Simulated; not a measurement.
# Band structure of TlBr

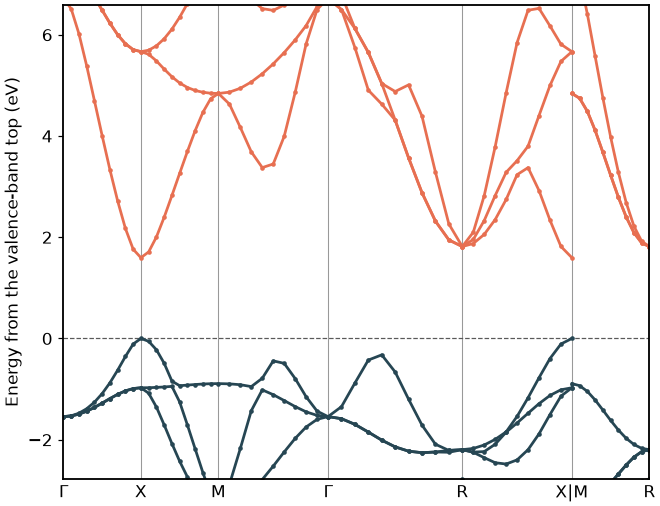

TlBr in the cubic space group Pm3̄m, a = 3.915 Å. These bands were calculated with the PBEsol functional (a plane-wave cutoff of 420 eV and 6 × 6 × 6 k-points). Dots are the computed points. Zero is the top of the valence band.

Both band edges lie at X on this path. The gap is 1.59 eV and direct on this path, to within 0.01 eV. Gaps from PBEsol tend to fall short of measured ones, often by a third or more. No spin–orbit coupling is included, which for Tl changes the bands noticeably.

| point | highest filled (eV) | lowest empty (eV) | difference (eV) |
| --- | --- | --- | --- |
| Γ | −1.54 | 6.72 | 8.26 |
| X | 0.00 | 1.59 | 1.59 |
| M | −0.89 | 4.84 | 5.73 |
| R | −2.20 | 1.81 | 4.01 |

Some of these levels lie outside the frame of the plot.

The run (SCF, optical response and bands, PBEsol, TlBr, 2 atoms, k-mesh 6×6×6, cutoff 420 eV, dense mesh 10×10×10) took 15 s on 4 threads of Intel Xeon at 2.50GHz (Skylake/Cascade Lake), shared host.
